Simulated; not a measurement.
# Reflectivity of ZrO₂

ZrO₂ (space group Fm3̄m, No. 225), with a = 5.070 Å. The run used PBE, from independent transitions between the bands, on a mesh of 4 × 4 × 4 k-points, with Gaussian lines of 0.25 eV full width. The curve follows from the dielectric function.

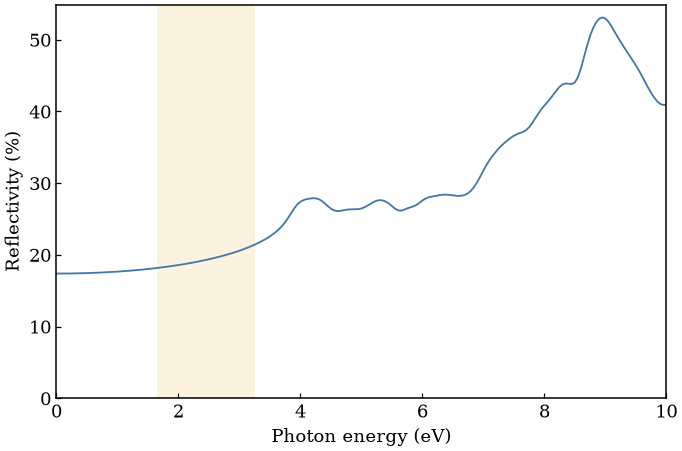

At normal incidence a surface in air reflects 18.6 % of light of 2.0 eV. In the range shown reflectivity peaks at 8.9 eV with 53 %. Visible light is shaded. All of it lies below the calculated gap, so a perfect crystal would be colourless at this level.

Small bumps, above all near the onset, can be left over from the k-mesh. Excitons, which would raise the index near the gap, are left out. Local fields are left out too. The smallest gap of all, 3.39 eV on the mesh, is indirect; the weak absorption that sets in there needs phonons and is missing here. Since PBE tends to underestimate gaps, a measured index is probably lower. As a pure bulk crystal this form is stable only at raised temperature.

Run time: 2.4 s on 4 threads of Arm Neoverse V1, shared host (SCF and optical response, PBE, ZrO2, 3 atoms, k-mesh 8×8×8, cutoff 420 eV, dense mesh 4×4×4).
